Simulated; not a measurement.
# Which transitions make the dielectric constant of RbCl?

RbCl, cubic, space group Fm3̄m (No. 225), a = 6.548 Å. The run used LDA, from independent transitions between the bands, on a mesh of 10 × 10 × 10 k-points with the bands interpolated in between, with Gaussian lines of 0.17 eV full width.

All transitions between bands add to the electrons' share of the dielectric constant, ε∞, each weighted by the inverse of its energy.

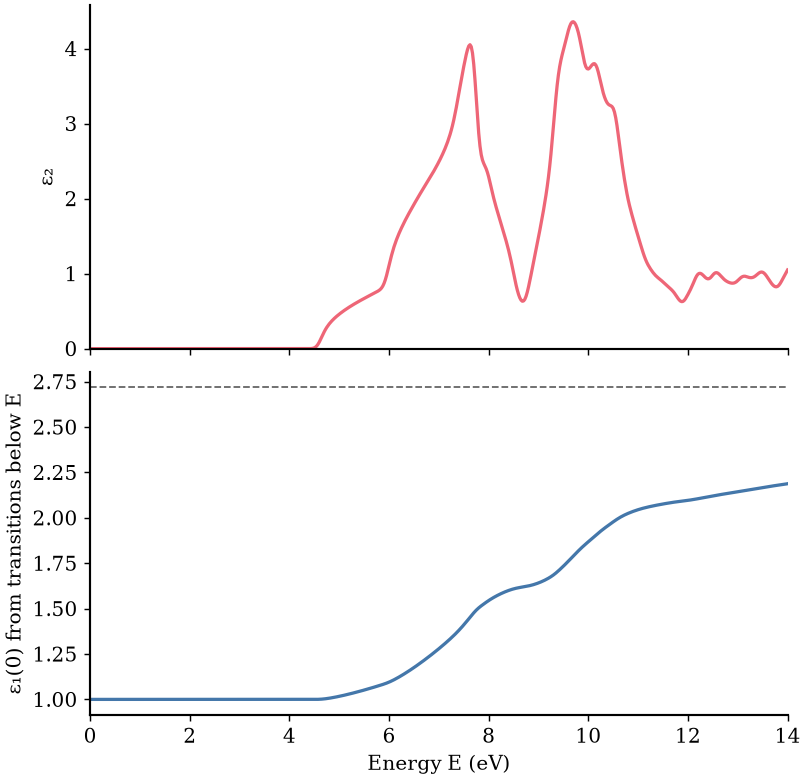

The lower curve adds up the transitions by ε₁(0) = 1 + (2/π) ∫ ε₂(E)/E dE, from zero to the energy on the axis. The dashed line marks where the run's own curve of ε₁ starts, 2.72. Half of what exceeds 1 is reached at 10.0 eV; transitions above 12 eV add 0.62. The integral ends at 2.19; the missing 0.53 belongs to transitions beyond the plot. Weighted with E instead of 1/E, the same integral counts electrons: up to 14 eV it comes to 4.8 electrons for each RbCl.

Local fields, left out here, as a rule lower ε∞. The attraction between electron and hole is left out; with a gap this wide it binds excitons that shape the first part of a measured spectrum. LDA as a rule gives too small a gap, and with it too large a dielectric constant.

Values given without a source come from calculations.

Cost of the run (SCF, optical response and bands, LDA, RbCl, 2 atoms, k-mesh 6×6×6, cutoff 420 eV, dense mesh 10×10×10): 8 s of wall time on 4 threads of Intel Xeon Platinum 8259CL at 2.50GHz (Skylake/Cascade Lake), shared host.
